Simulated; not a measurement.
# Bilayer MgTi3S6: surface electronic structure

How far below the vacuum do the levels of bilayer MgTi3S6 lie, and where along the normal do they sit?

Program: an electronic-structure code. Level of theory: DFT, PBE, plane-wave PAW, default files, scalar-relativistic, in the first sound run; inputs show where later runs differ. Results are calculated unless marked as measured.

### Step 1. Set-up

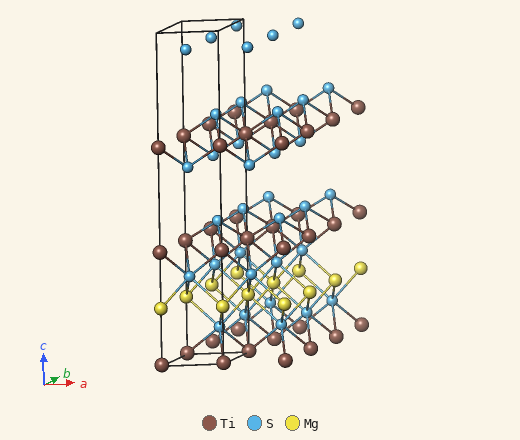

The starting structure, seen slightly off an axis (titanium brown, sulfur blue, magnesium yellow). 2×3×1 cells are drawn. Bonds to atoms that aren't drawn are left out. Some periodic images of atoms are drawn too.

### Step 2. The crystal that the slab is cut from

The crystal itself, as given and without relaxation, is the reference for what the surface changes.

input.yaml reads:

```yaml
crystal:
  lattice:
    - [3.4957780661, 0.0, 0.0]
    - [1.7475705126, 3.0281025344, 0.0]
    - [0.0005129958, 0.0015735075, 19.1476569439]
  atoms:
    - { symbol: Ti, position: [0.999992, 0.000367, 0.3416] }
    - { symbol: Ti, position: [0.000509, 0.003607, 0.655865] }
    - { symbol: Ti, position: [0.000156, 0.999747, 0.003775] }
    - { symbol: S, position: [0.666728, 0.666773, 0.090211] }
    - { symbol: S, position: [0.666583, 0.666896, 0.408781] }
    - { symbol: S, position: [0.666382, 0.664858, 0.728396] }
    - { symbol: S, position: [0.333256, 0.333387, 0.255307] }
    - { symbol: S, position: [0.332962, 0.331432, 0.58329] }
    - { symbol: S, position: [0.333455, 0.333202, 0.936636] }
    - { symbol: Mg, position: [0.999976, 3.4e-05, 0.172806] }
kpoints:
  mp_grid: { grid: [8, 8, 2] }
scf:
  occupations: { method: fermi_dirac, width: 0.05 }
  n_extra_bands: 4
hamiltonian:
  xc: pbe
  pseudopotentials: { kind: paw }
output:
  forces: true
  stress: true
```

The run is started by

```
$ dft run input.yaml --threads 4 --pin off --max-ram 12288MiB --backend cpu --events-out ev --progress --plain --runs-dir out
```

Numbers of over 12 decimals in the logs are rounded to 6 here.

The log of the run:

```text
scf.n_extra_bands = 4 over 41 filled bands (N_el = 82.0): the run solves 45 bands
Engine: dft, aarch64-unknown-linux-gnu
Pseudopotentials: kind: paw
Pseudopotential: Ti, paw, valence charge 12, recommended cutoff 420 eV (normal), Ti.paw
Pseudopotential: S, paw, valence charge 6, recommended cutoff 420 eV (normal), S.paw
Pseudopotential: Mg, paw, valence charge 10, recommended cutoff 420 eV (normal), Mg.paw
Functional definition: PBE
  parameter kappa = 0.804
  parameter beta = 0.066725
  exchange = pbe_x(kappa = kappa, mu = beta*pi^2/3)
  correlation = pbe_c(beta = beta)
Crystal: 10 atoms, lattice volume = 202.689 Å³
Basis set: ecut = 420 eV, 3957 PW (Γ), exchange–correlation on 48×48×256 points (8 copies of the dense FFT grid, shifted against one another)
Bands: 45, of which v1, the nominal top of the filled ones, is band 41 counted from 1 (40 counted from 0)
Symmetry: 1 space group operations
Space group: P1 (ITA 1), of the structure as read, at distance tolerance 5.9e-5 Å
k-points: 68 of 128 (time reversal used)
Non-local potential: Ti, projectors of the file, l = 0: 3, l = 1: 2, l = 2: 3, l = 3: 1
Non-local potential: S, projectors of the file, l = 0: 2, l = 1: 2, l = 2: 2
Non-local potential: Mg, projectors of the file, l = 0: 3, l = 1: 2, l = 2: 1
PAW form: soft (Blöchl's): semilocal exchange-correlation on the pseudo side does not see the compensation charge
PAW one-centre angular grid: Ti, 590 points (default); XC on 64 Gauss nodes
PAW one-centre angular grid: S, 110 points (default); XC on 64 Gauss nodes
PAW one-centre angular grid: Mg, 110 points (default); XC on 64 Gauss nodes
Initial density: superposition of atomic densities (neutral atoms: chi_scale 0, normalization atom), corrected by the library's trained network
Initial wavefunctions: pseudopotential atomic-orbital guess
Functional: x = pbe(κ = 0.804, μ = 0.219515), c = pbe(β = 0.066725)
SCF iter   1: F=—  HF=-14848.250359 eV  |F-HF|=—  |Δ(HF+E_count)|=         —  Δρ=7.72e-3  dr2=1.08e0  ethr=1.77e-3  ⟨swp⟩=5.2  Hψ=11720  notcnv=0
preconditioner: auto → LDOS  [metal: Δε(μ)=0.039 eV  Ē_g=6.258 eV  σ=0.050 eV  W_gap=0.18  n_scr=56 (ndim 8)  ℏωp=18.4 eV  f_vac=0.085  D(μ)=8.12/eV (n_scr^D=82)  β→1.0]
SCF iter   2: F=—  HF=-14848.228333 eV  |F-HF|=—  |Δ(HF+E_count)|=   2.20e-2  Δρ=4.42e-3  dr2=1.20e-1  ethr=1.32e-3  ⟨swp⟩=1.4  Hψ=3795  notcnv=0
SCF iter   3: F=—  HF=-14848.226179 eV  |F-HF|=—  |Δ(HF+E_count)|=   2.15e-3  Δρ=3.80e-3  dr2=8.21e-2  ethr=1.46e-4  ⟨swp⟩=2.5  Hψ=4767  notcnv=0
SCF iter   4: F=—  HF=-14848.216793 eV  |F-HF|=—  |Δ(HF+E_count)|=   9.39e-3  Δρ=6.80e-4  dr2=4.36e-3  ethr=1.00e-4  ⟨swp⟩=2.0  Hψ=4135  notcnv=0
SCF iter   5: F=—  HF=-14848.216494 eV  |F-HF|=—  |Δ(HF+E_count)|=   2.99e-4  Δρ=2.98e-4  dr2=6.56e-4  ethr=5.31e-6  ⟨swp⟩=2.0  Hψ=3922  notcnv=0
SCF iter   6: F=—  HF=-14848.216394 eV  |F-HF|=—  |Δ(HF+E_count)|=   1.00e-4  Δρ=1.14e-4  dr2=7.66e-5  ethr=7.99e-7  ⟨swp⟩=2.0  Hψ=4591  notcnv=0
SCF iter   7: F=—  HF=-14848.216436 eV  |F-HF|=—  |Δ(HF+E_count)|=   4.26e-5  Δρ=6.25e-5  dr2=1.98e-5  ethr=9.34e-8  ⟨swp⟩=2.0  Hψ=5425  notcnv=0
SCF iter   8: F=—  HF=-14848.216435 eV  |F-HF|=—  |Δ(HF+E_count)|=   9.95e-7  Δρ=3.73e-5  dr2=5.73e-6  ethr=2.42e-8  ⟨swp⟩=2.0  Hψ=4571  notcnv=0
SCF iter   9: F=—  HF=-14848.216435 eV  |F-HF|=—  |Δ(HF+E_count)|=   5.11e-7  Δρ=1.32e-5  dr2=8.26e-7  ethr=6.99e-9  ⟨swp⟩=2.0  Hψ=4284  notcnv=0
SCF iter  10: F=-14848.216435 eV  HF=-14848.216435 eV  |F-HF|=4.91e-8  |Δ(HF+E_count)|=   4.23e-9  Δρ=4.93e-6  dr2=8.11e-8  ethr=1.22e-10  ⟨swp⟩=4.4  Hψ=13769  notcnv=0
SCF 1 converged in 10 iterations: F = -14848.216435 eV  dr2 = 8.11e-8
  greatest PAW one-centre occupation: 1.000 electrons in one spin orbital (limit 2), on the Mg atom at site 9 (counted from 0), in its partial waves of l = 0
SCF converged after 10 iterations
Free energy (F): -14848.216435 eV
Harris-Foulkes:  -14848.216435 eV  (|F-HF|=4.91e-8)
Internal energy: -14848.148278 eV  (E = F + TS)
E sigma→0 (E₀):  -14848.182356 eV
Entropy (-TS):   -0.068157 eV (-6.816 meV/atom)
Fermi energy:    7.570315 eV
--- Per-component energies (eV) ---
  E_band       = -1045.500457
  E_kinetic    = 1534.089108
  E_local      = -8706.851226  (includes V_loc(G=0)·N_el)
  E_nonlocal   = 286.386638
  E_hartree    = 3669.418299
  E_xc         = -907.084923
  E_vxc        = -931.847134  (∫ρ·V_xc dr)
  E_paw        = -7034.558645  (= ΣΔE_a)
  E_vpaw       = -566.099205  (= ΣTr[D̂ρ^β])
  E_aug_tail   = 0.000375  (compensation charges beyond the density's cutoff)
  E_ewald      = -3689.547903
  E_smearing   = -0.068157  (= −TS)
  E_closure    = 0.000000  (closes the sum)
  Σ components = -14848.216435   (vs F -14848.216435, Δ=0.00e0)
--- Forces (eV/Å), atoms counted from 1 ---
  atom   1  Ti    -0.00280652    -0.00213259    -0.35083301
  atom   2  Ti    -0.00059610    -0.00055444     0.00980985
  atom   3  Ti     0.00034059     0.00170930     0.36538407
  atom   4  S     -0.00191589    -0.00335633    -0.16156725
  atom   5  S      0.00110829    -0.00034966     0.18966084
  atom   6  S     -0.00294562    -0.00138841    -0.02229534
  atom   7  S      0.00225950     0.00254861     0.15377641
  atom   8  S      0.00356788     0.00198791     0.03562762
  atom   9  S      0.00053323     0.00099721    -0.20838510
  atom  10  Mg     0.00045559     0.00054015    -0.01121998
  max |Σ_I F_I| component: 4.19e-5 eV/Å
--- Stress (GPa, compression-positive) ---
       -1.115005       0.005743      -0.007853
        0.005743      -1.134875      -0.010725
       -0.007853      -0.010725      -0.044132
  P = ⅓ Tr σ = -0.7647 GPa (-7.647 kbar)
--- Band table (eV; the first three rows and the last of 68) ---
  k-point 0: bands = [... 37 lower, 6.3277, 7.3035, 7.3044, 7.6666, 7.6684, 7.6691, 7.6712, 7.8528]
  k-point 1: bands = [... 37 lower, 6.2771, 7.3035, 7.3043, 7.6666, 7.6684, 7.6691, 7.6711, 7.8528]
  k-point 2: bands = [... 37 lower, 6.1858, 6.5832, 6.7327, 7.6423, 7.6732, 7.9078, 7.9350, 8.0165]
  k-point 67: bands = [... 37 lower, 4.9705, 5.6469, 5.9297, 7.2205, 7.2553, 7.6440, 8.6466, 8.6468]
```

Wall time 20 s (4 threads of Arm Neoverse V1, shared host); peak memory 0.78 GiB.

Reading the cycles: dr2 is the Hartree energy of the density residual (eV), the measure of convergence; HF is the Harris–Foulkes estimate of the energy, which meets the free energy F at convergence.

This step gave:

* free energy: -14848.2164 eV
* energy at zero smearing: -14848.1824 eV
* smearing term TS: 0.06816 eV
* Fermi energy: 7.570 eV
* symmetry operations: 1
* pressure: -0.7647 GPa

Forces of up to 0.37 eV/Å remain, so this geometry is not at rest at this level.

(Continued in part 2 of 4.)

[Logs are printed without paths, hosts, clocks, repeated set-up lines and the standing remarks that a program may print on its own settings, such as how far it seeks lower states.]

[Hosts, paths, dates, database ids (printed as entryN), source tags and the programs' standing remarks are cut or masked in the printed files.]

[Maps of the electrostatic potential energy from the program leave out the sawtooth potential of an applied field or a dipole correction, so their vacuum need not be flat; work functions include it.]
